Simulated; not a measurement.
**Run report: Te$_{3}$As$_{2}$, single-point calculation**

The run: single-point calculation of Te$_{3}$As$_{2}$ (C2/m, 10 atoms in the cell). Method and program: DFT PBE, scalar-relativistic, plane waves, PAW, no spin polarisation.

The structure derives from an entry of the Crystallography Open Database. Figures and captions count atoms from 1; the log counts them from 0 in places.

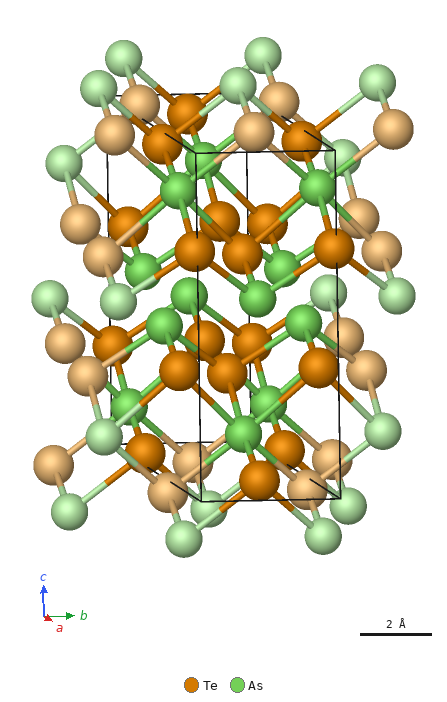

Fig. 1: The structure (ball-and-stick view of the cell 2 times as large as that of the calculation, set on its symmetry axes, seen slightly off an axis; neighbours outside the cell are drawn fainter). Near neighbours in the crystal (not all of them lie inside the picture): Te has 3 As at 2.65 to 2.99 Å; As has 6 Te at 2.76 to 2.99 Å; As has 3 Te at 2.65 to 2.74 Å.

Input file
```yaml
crystal:
  lattice:
    - [7.17865, -2.00995, 0.0]
    - [7.17865, 2.00995, 0.0]
    - [-0.8811692412, 0.0, 9.859702925]
  atoms:
    - { symbol: Te, position: [0.0289, 0.0289, 0.2868] }
    - { symbol: Te, position: [0.9711, 0.9711, 0.7132] }
    - { symbol: Te, position: [0.7777, 0.7777, 0.339] }
    - { symbol: Te, position: [0.2223, 0.2223, 0.661] }
    - { symbol: Te, position: [0.3744, 0.3744, 0.0355] }
    - { symbol: Te, position: [0.6256, 0.6256, 0.9645] }
    - { symbol: As, position: [0.2026, 0.2026, 0.1408] }
    - { symbol: As, position: [0.7974, 0.7974, 0.8592] }
    - { symbol: As, position: [0.6133, 0.6133, 0.4406] }
    - { symbol: As, position: [0.3867, 0.3867, 0.5594] }
basis:
  ecutwfc: 420
kpoints:
  mp_grid: { grid: [6, 6, 2] }
hamiltonian:
  xc: pbe
scf:
  occupations: { method: gaussian, width: 0.1 }
output:
  forces: true
  stress: true
  eigenvalues: true
```

Machine: 8 threads of Intel Xeon (Sapphire Rapids), 64 GiB of memory available, shared host.

Run as:
```bash
dft run input.yaml --threads 8 --pin off --max-ram 22528MiB --backend cpu --events-out ev --progress --plain --runs-dir out
```

Log
```
Engine: dft, x86_64-unknown-linux-gnu
Pseudopotentials: kind: paw
Pseudopotential: Te, paw, valence charge 16, recommended cutoff 420 eV (normal), Te.paw
Pseudopotential: As, paw, valence charge 15, recommended cutoff 420 eV (normal), As.paw
Functional definition: PBE
  parameter kappa = 0.804
  parameter beta = 0.06672455060314922
  exchange = pbe_x(kappa = kappa, mu = beta*pi^2/3)
  correlation = pbe_c(beta = beta)
Crystal: 10 atoms, lattice volume = 284.526 Å³
Basis set: ecut = 420 eV, 5571 PW (Γ), exchange–correlation on 100×100×144 points (8 copies of the dense FFT grid, shifted against one another)
Bands: 94, of which v1, the nominal top of the filled ones, is band 78 counted from 1 (77 counted from 0)
Symmetry: 4 space group operations
Space group: C2/m (ITA 12), of the structure as read, at distance tolerance 6.6e-5 Å
k-points: 26 of 72
Non-local potential: Te, projectors of the file, l = 0: 2, l = 1: 2, l = 2: 2, l = 3: 2
Non-local potential: As, projectors of the file, l = 0: 2, l = 1: 2, l = 2: 3, l = 3: 1
PAW form: soft (Blöchl's): semilocal exchange-correlation on the pseudo side does not see the compensation charge
PAW one-centre angular grid: Te, 590 points (default); XC on 64 Gauss nodes
PAW one-centre angular grid: As, 590 points (default); XC on 64 Gauss nodes
Initial density: superposition of atomic densities (neutral atoms: chi_scale 0, normalization atom), corrected by the library's trained network
Initial wavefunctions: pseudopotential atomic-orbital guess
Functional: x = pbe(κ = 0.804, μ = 0.2195149727645171), c = pbe(β = 0.06672455060314922)
SCF iter   1: F=—  HF=-61304.315153 eV  |F-HF|=—  |Δ(HF+E_count)|=         —  Δρ=1.86e-3  dr2=2.40e-2  ethr=1.77e-3  ⟨swp⟩=7.5  Hψ=9954  notcnv=0  defer=12
preconditioner: auto → Resta (q_TF=auto, 2.468 Å⁻¹)  ε∞=4.5  [insulator: Δε(μ)=0.459 eV  Ē_g=8.771 eV  σ=0.100 eV  W_gap=1.00  n_scr=66 (ndim 8)  ℏωp=16.5 eV  f_vac=0.017  D(μ)=0.00/eV (n_scr^D=0)  ε∞_Penn≈4.5]
SCF iter   2: F=—  HF=-61304.309337 eV  |F-HF|=—  |Δ(HF+E_count)|=   5.82e-3  Δρ=9.51e-4  dr2=3.48e-3  ethr=1.54e-5  ⟨swp⟩=2.1  Hψ=3619  notcnv=0  defer=15
SCF iter   3: F=—  HF=-61304.309885 eV  |F-HF|=—  |Δ(HF+E_count)|=   5.48e-4  Δρ=4.45e-4  dr2=8.72e-4  ethr=2.23e-6  ⟨swp⟩=2.0  Hψ=2733  notcnv=0
automatic band count: iteration 3 solves 90 bands in place of 94: the levels show a gap, and the empty bands left out lie too high to hold charge; the band table lists the bands solved (type scf.n_extra_bands for more)
SCF iter   4: F=—  HF=-61304.310090 eV  |F-HF|=—  |Δ(HF+E_count)|=   2.05e-4  Δρ=1.50e-4  dr2=1.14e-4  ethr=5.59e-7  ⟨swp⟩=2.0  Hψ=2701  notcnv=0
SCF iter   5: F=—  HF=-61304.310120 eV  |F-HF|=—  |Δ(HF+E_count)|=   3.06e-5  Δρ=5.07e-5  dr2=1.32e-5  ethr=7.31e-8  ⟨swp⟩=2.0  Hψ=2921  notcnv=0
SCF iter   6: F=—  HF=-61304.310197 eV  |F-HF|=—  |Δ(HF+E_count)|=   7.69e-5  Δρ=1.99e-5  dr2=1.61e-6  ethr=8.48e-9  ⟨swp⟩=2.0  Hψ=2723  notcnv=0
SCF iter   7: F=—  HF=-61304.310198 eV  |F-HF|=—  |Δ(HF+E_count)|=   1.34e-6  Δρ=5.71e-6  dr2=2.00e-7  ethr=1.03e-9  ⟨swp⟩=2.0  Hψ=2929  notcnv=0
SCF iter   8: F=-61304.310198 eV  HF=-61304.310198 eV  |F-HF|=2.13e-8  |Δ(HF+E_count)|=   7.92e-8  Δρ=2.06e-6  dr2=2.72e-8  ethr=6.41e-11  ⟨swp⟩=10.0  Hψ=9192  notcnv=0
SCF 1 converged in 8 iterations: F = -61304.310198 eV  dr2 = 2.72e-8
  greatest PAW one-centre occupation: 0.999 electrons in one spin orbital (limit 2), on the As atom at site 7 (counted from 0), in its partial waves of l = 2
SCF converged after 8 iterations
Free energy (F): -61304.310198 eV
Harris-Foulkes:  -61304.310198 eV  (|F-HF|=2.13e-8)
Internal energy: -61304.310158 eV  (E = F + TS)
E sigma→0 (E₀):  -61304.310178 eV
Entropy (-TS):   -0.000040 eV (-0.004 meV/atom)
Fermi energy:    9.502667 eV
--- Per-component energies (eV) ---
  E_band       = -2516.152631
  E_kinetic    = 1490.142148
  E_local      = -14960.752725  (includes V_loc(G=0)·N_el)
  E_nonlocal   = -4545.292907
  E_hartree    = 8891.985085
  E_xc         = -1062.233281
  E_vxc        = -940.776296  (∫ρ·V_xc dr)
  E_paw        = -35309.583340  (= ΣΔE_a)
  E_vpaw       = -1343.450017  (= ΣTr[D̂ρ^β])
  E_aug_tail   = -0.001100  (compensation charges beyond the density's cutoff)
  E_ewald      = -15808.574038
  E_smearing   = -0.000040  (= −TS)
  E_closure    = -0.000000  (closes the sum)
  Σ components = -61304.310198   (vs F -61304.310198, Δ=0.00e0)
--- Forces (eV/Å), atoms counted from 1 ---
  atom   1  Te    -0.03655869     0.00000000    -0.15608090
  atom   2  Te     0.03655869     0.00000000     0.15608090
  atom   3  Te     0.18347776     0.00000000    -0.06369689
  atom   4  Te    -0.18347776     0.00000000     0.06369689
  atom   5  Te     0.10486625     0.00000000     0.03832945
  atom   6  Te    -0.10486625     0.00000000    -0.03832945
  atom   7  As    -0.04544816     0.00000000     0.13887843
  atom   8  As     0.04544816     0.00000000    -0.13887843
  atom   9  As    -0.03322248     0.00000000     0.23370510
  atom  10  As     0.03322248     0.00000000    -0.23370510
  max |Σ_I F_I| component: 2.78e-17 eV/Å
--- Stress (GPa, compression-positive) ---
        2.165206       0.000000      -0.294674
        0.000000       2.115407       0.000000
       -0.294674       0.000000       1.964995
  P = ⅓ Tr σ = 2.0819 GPa (20.819 kbar)
--- Band table (eV; the first three rows and the last of 26) ---
  k-point 0: bands = ["-27.6548", "-27.6548", "-27.6509", "-27.6508", "-27.5566", "-27.5565", "-27.5371", "-27.5367", "-27.5179", "-27.5175", "-27.5132", "-27.5126", "-27.4849", "-27.4829", "-27.4638", "-27.4597", "-27.4587", "-27.4573", "-27.4535", "-27.4526", "-27.4458", "-27.4454", "-27.4416", "-27.4410", "-27.4374", "-27.4370", "-27.3785", "-27.3767", "-27.3761", "-27.3754", "-26.8633", "-26.8631", "-26.8610", "-26.8610", "-26.8338", "-26.8336", "-26.8287", "-26.8283", "-26.8260", "-26.8232", "-26.8184", "-26.8175", "-26.8142", "-26.8136", "-26.8128", "-26.8127", "-26.8109", "-26.8105", "-26.7993", "-26.7989", "-4.6501", "-3.6821", "-3.5744", "-2.3449", "-1.9487", "-1.7939", "-0.4530", "0.2288", "0.3327", "1.0250", "3.5834", "5.5435", "5.5555", "5.6706", "5.9198", "6.3769", "6.3881", "6.8337", "6.9575", "7.2744", "7.4092", "8.0938", "8.5223", "8.5590", "8.6271", "8.6779", "8.8451", "8.8559", "10.3872", "10.6318", "10.8909", "11.1170", "11.1218", "11.1614", "11.2705", "11.4001", "11.5262", "11.8399", "12.1871", "12.8504"]
  k-point 1: bands = ["-27.6548", "-27.6548", "-27.6509", "-27.6508", "-27.5566", "-27.5565", "-27.5371", "-27.5367", "-27.5178", "-27.5175", "-27.5132", "-27.5127", "-27.4849", "-27.4829", "-27.4638", "-27.4597", "-27.4587", "-27.4573", "-27.4535", "-27.4526", "-27.4458", "-27.4454", "-27.4416", "-27.4410", "-27.4374", "-27.4370", "-27.3786", "-27.3767", "-27.3761", "-27.3754", "-26.8633", "-26.8631", "-26.8610", "-26.8610", "-26.8338", "-26.8336", "-26.8287", "-26.8283", "-26.8261", "-26.8232", "-26.8184", "-26.8175", "-26.8143", "-26.8136", "-26.8127", "-26.8127", "-26.8109", "-26.8105", "-26.7993", "-26.7989", "-4.3944", "-4.3394", "-3.1156", "-2.2991", "-1.8936", "-1.5933", "-1.0701", "-0.1096", "0.8162", "1.2485", "4.0511", "4.1893", "5.5185", "5.9632", "6.1117", "6.2087", "6.6139", "7.0786", "7.1428", "7.3185", "7.7726", "7.7989", "8.1434", "8.5670", "8.7918", "8.9456", "9.0546", "9.0839", "10.0490", "10.1333", "10.4620", "10.6544", "10.8667", "11.1257", "11.6908", "11.7180", "11.9828", "12.0864", "12.2036", "12.2556"]
  k-point 2: bands = ["-27.6544", "-27.6544", "-27.6499", "-27.6499", "-27.5568", "-27.5567", "-27.5371", "-27.5367", "-27.5175", "-27.5173", "-27.5133", "-27.5129", "-27.4848", "-27.4830", "-27.4632", "-27.4598", "-27.4589", "-27.4572", "-27.4537", "-27.4528", "-27.4458", "-27.4452", "-27.4413", "-27.4409", "-27.4367", "-27.4365", "-27.3784", "-27.3769", "-27.3753", "-27.3747", "-26.8634", "-26.8631", "-26.8617", "-26.8617", "-26.8337", "-26.8336", "-26.8294", "-26.8292", "-26.8255", "-26.8232", "-26.8185", "-26.8174", "-26.8145", "-26.8133", "-26.8133", "-26.8125", "-26.8111", "-26.8106", "-26.7990", "-26.7987", "-4.4222", "-3.4949", "-3.3787", "-2.1458", "-1.8829", "-1.6244", "-0.7154", "0.0675", "0.1982", "0.9210", "3.8311", "4.9431", "5.0540", "5.3213", "5.5871", "5.6788", "5.9077", "6.2224", "6.4646", "7.3397", "7.8072", "7.9109", "8.0166", "8.2427", "8.5391", "8.7329", "8.9196", "9.2166", "10.4868", "10.5958", "10.7729", "11.0016", "11.2290", "11.3875", "11.6641", "11.7202", "11.9936", "12.4409", "12.5320", "12.7481"]
  k-point 25: bands = ["-27.6548", "-27.6548", "-27.6509", "-27.6508", "-27.5566", "-27.5565", "-27.5369", "-27.5366", "-27.5158", "-27.5157", "-27.5151", "-27.5147", "-27.4849", "-27.4829", "-27.4613", "-27.4599", "-27.4597", "-27.4587", "-27.4544", "-27.4516", "-27.4466", "-27.4445", "-27.4415", "-27.4411", "-27.4374", "-27.4371", "-27.3786", "-27.3767", "-27.3761", "-27.3754", "-26.8632", "-26.8632", "-26.8611", "-26.8609", "-26.8338", "-26.8336", "-26.8287", "-26.8283", "-26.8260", "-26.8232", "-26.8191", "-26.8169", "-26.8142", "-26.8136", "-26.8127", "-26.8127", "-26.8108", "-26.8106", "-26.7992", "-26.7989", "-4.2662", "-4.1258", "-3.5246", "-2.4576", "-2.1664", "-1.6389", "-0.9041", "-0.0562", "1.3994", "1.4192", "4.3997", "5.4026", "5.6421", "5.6651", "5.9728", "6.0002", "6.2790", "6.3856", "6.7713", "6.8134", "7.0522", "7.6170", "7.9725", "8.1750", "8.6670", "8.9559", "9.0256", "9.1549", "9.7037", "9.7897", "10.2072", "10.7791", "11.0945", "11.3966", "11.8110", "12.0600", "12.0741", "12.5022", "13.4948", "13.5870"]
```

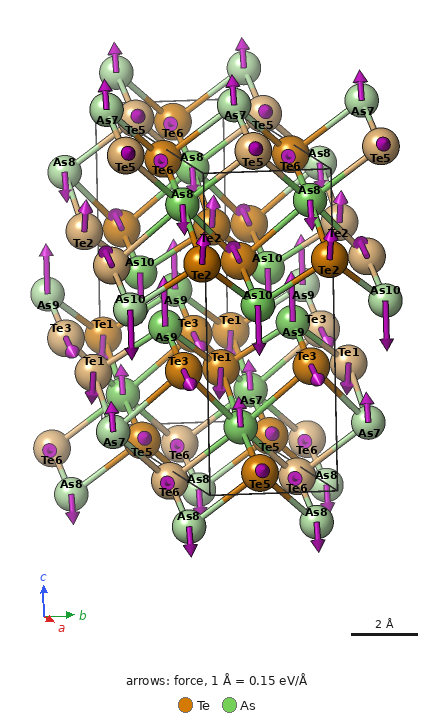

Fig. 2: Forces on the atoms as pink arrows (ball-and-stick view of the cell 2 times as large as that of the calculation, set on its symmetry axes, seen slightly off an axis; neighbours outside the cell are drawn fainter; atoms are numbered from 1 in the order of the input). The largest act on As9, As10 (0.24 eV/Å); Te3, Te4 (0.19 eV/Å); Te1, Te2 (0.16 eV/Å); As7, As8 (0.15 eV/Å), among others. The geometry is not a stationary point of this energy.

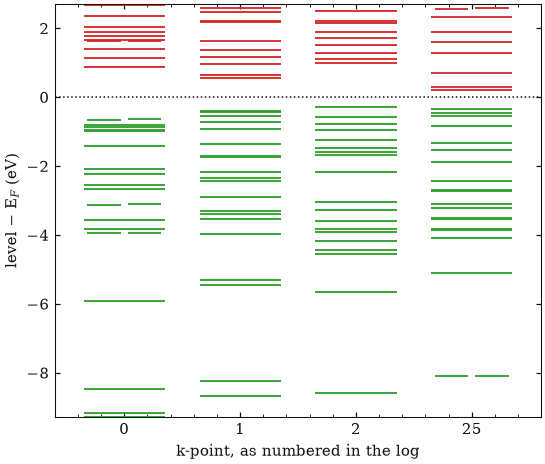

Fig. 3: Kohn–Sham levels near the Fermi level (dotted) at the few k-points that the log prints; levels within 0.02 eV of each other stand side by side. Among these points the highest filled and lowest empty levels are 0.49 eV apart; the gap on the full mesh, 0.44 eV, has an edge at a point that isn't printed.

Key numbers

```json
{"quantity": "outcome", "value": "converged"}
{"quantity": "space group (tolerance 0.01 Å)", "value": "C2/m (12)"}
{"quantity": "electrons treated", "value": "156"}
{"quantity": "free energy", "value": "−61304.3102 eV"}
{"quantity": "Fermi energy", "value": "9.503 eV"}
{"quantity": "gap on the k-point mesh", "value": "0.44 eV"}
{"quantity": "pressure", "value": "2.08 GPa"}
{"quantity": "largest force (length of the vector)", "value": "0.236 eV/Å"}
{"quantity": "wall time", "value": "3.8 s (CPU time 27 s)"}
{"quantity": "peak memory", "value": "1.7 GiB"}
```
